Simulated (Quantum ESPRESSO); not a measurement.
SnGe2Cl

Input file:

```
&CONTROL
  calculation = 'scf'
  prefix = 'pwscf'
  outdir = './tmp'
  pseudo_dir = './pseudo'
  tprnfor = .true.
  tstress = .true.
  disk_io = 'low'
/
&SYSTEM
  ibrav = 0
  nat = 4
  ntyp = 3
  ecutwfc = 60
  ecutrho = 480
  nbnd = 34
  occupations = 'smearing'
  smearing = 'fd'
  degauss = 0.00367493
/
&ELECTRONS
  conv_thr = 8d-10
  electron_maxstep = 120
  mixing_beta = 0.5
/
ATOMIC_SPECIES
Sn   118.7100 Sn_pbe_v1.uspp.F.UPF
Ge    72.6300 ge_pbe_v1.4.uspp.F.UPF
Cl    35.4500 cl_pbe_v1.4.uspp.F.UPF
CELL_PARAMETERS angstrom
   3.1505429100    0.0000000000    0.0000000000
   0.0000000000    3.1505429100    0.0000000000
   0.0000000000    0.0000000000   10.1126199500
ATOMIC_POSITIONS crystal
Sn     0.5000000000    0.5000000000    0.2524080000
Ge     0.0000000000    0.0000000000    0.4986769900
Ge     0.5000000000    0.5000000000    0.7471950100
Cl     0.0000000000    0.0000000000    0.0017200000
K_POINTS automatic
8 8 3 0 0 0
```

Run with:

```sh
OMP_NUM_THREADS=1 pw.x -in pw.in > pw.out
OMP_NUM_THREADS=1 pp.x -in pp_density.in > pp_density.out
OMP_NUM_THREADS=1 pp.x -in pp_potential.in > pp_potential.out
```

Below, planes, directions and counts refer to the conventional cell (a = 3.15 Å, b = 3.15 Å, c = 10.11 Å, α = 90.00°, β = 90.00°, γ = 90.00°).

Space group P4mm; a generated structure, not necessarily the stable one; not relaxed (largest force 0.5 eV/Å); computed pressure about −4 GPa in this cell.

These are results of Quantum ESPRESSO, Kohn-Sham DFT of a periodic cell, PBE, SSSP 1.3 efficiency PBE, not measurements.

> Predict the valence pseudo-density between the atoms.

Sn–Cl (3.37 Å): the density is about 0.09 e/Å³ at the midpoint.
Ge–Cl (3.40 Å): ρ at the midpoint is about 0.08 e/Å³.

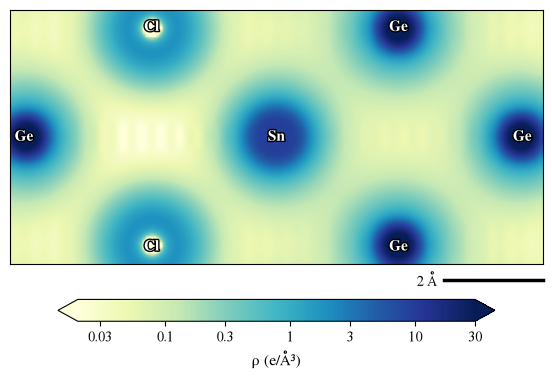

Computed valence pseudo-density on the (110) plane of the conventional cell. 

In a pseudopotential calculation such maps are meaningful between the atoms, not at the nuclei.

The PBE single point behind this (4 atoms in its input) took 4 min of wall time on one thread of Intel Xeon Platinum 8259CL (Skylake/Cascade Lake). The host was shared, so the time is rough. Quantum ESPRESSO was version 7.5.
